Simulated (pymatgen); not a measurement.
# EuGa₂: X-ray and neutron lines compared

EuGa₂, hexagonal, space group P6/mmm (No. 191), a = 4.345 Å and c = 4.520 Å. The two patterns below are simulations from the same structure, for Mo Kα radiation (0.7107 Å) and neutrons of 2.41 Å (without magnetic scattering). The axis Q = 4π sin θ/λ doesn’t depend on the wavelength, so lines of the same planes stand at the same place.

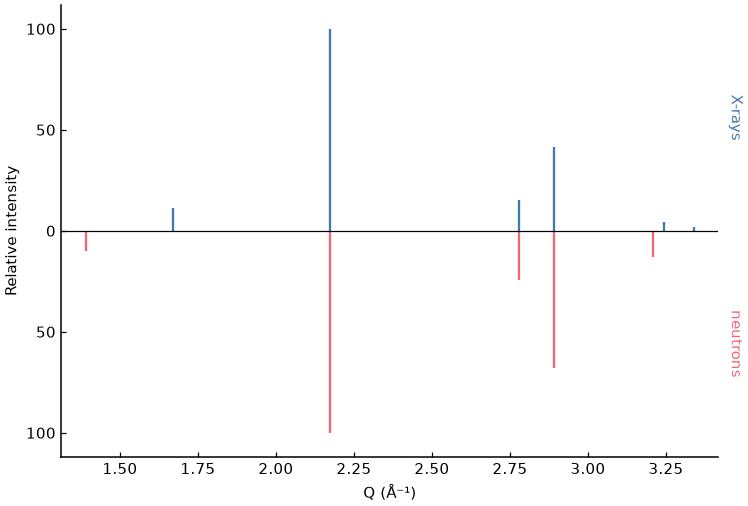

(101), at d = 2.892 Å, is the strongest line with both in the range shown. (110) goes from 41 % with X-rays to 68 % with neutrons. X-rays scatter from electrons, so Eu with 63 of them outweighs Ga with 31, and the atoms' scattering falls off towards high Q. Neutrons scatter from nuclei, without such a fall-off, and with scattering lengths that have nothing to do with the number of electrons: 7.2 fm for Eu and 7.3 fm for Ga. The X-ray pattern was computed with the atoms at rest, the neutron pattern with B factors of 0.3 to 0.5 Å². Both patterns are scaled to their strongest line in the range shown; lines under about 0.5 % are missing.

Run times and hardware (pymatgen, EuGa2), all on 1 thread of Intel Xeon 6975P-C (Granite Rapids), shared host:

| run | wall time |
| --- | --- |
| X-ray powder pattern | 1.5 s |
| neutron powder pattern | 1.1 s |
